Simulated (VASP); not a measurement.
# Atomic motion in the optical modes of GaP

GaP in the hexagonal space group P6₃mc. The arrows show how the atoms move in three of the vibrations at the zone centre; half a period later all arrows turn round. Modes computed with PBEsol in VASP (10 × 10 × 6 k-points), at the computed lattice constants.

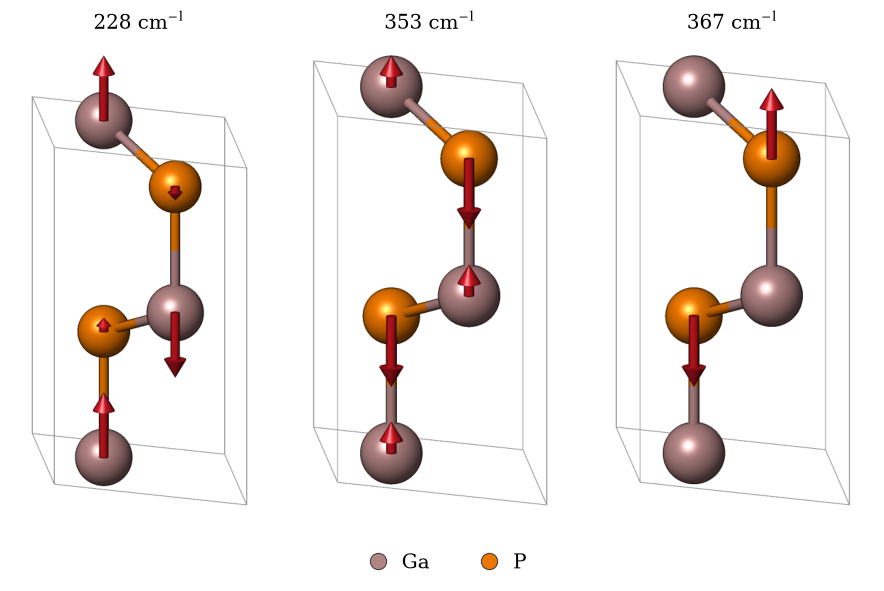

The mode at 228 cm⁻¹: Ga has 98 % of the kinetic energy. It absorbs no infrared light. The mode at 353 cm⁻¹: P has 69 % of the kinetic energy. It absorbs infrared light. The mode at 367 cm⁻¹: P has 98 % of the kinetic energy. It absorbs no infrared light. For polar vibrations these are the transverse frequencies; the longitudinal partner, which the crystal's own electric field lifts, lies higher.

Cost of the run (VASP, DFPT phonons and dielectric response, PBEsol, GaP, 4 atoms, k-mesh 10×10×6, cutoff 450 eV): 3.8 min of wall time on 8 MPI ranks of Intel Xeon 6975P-C (Granite Rapids), shared host.
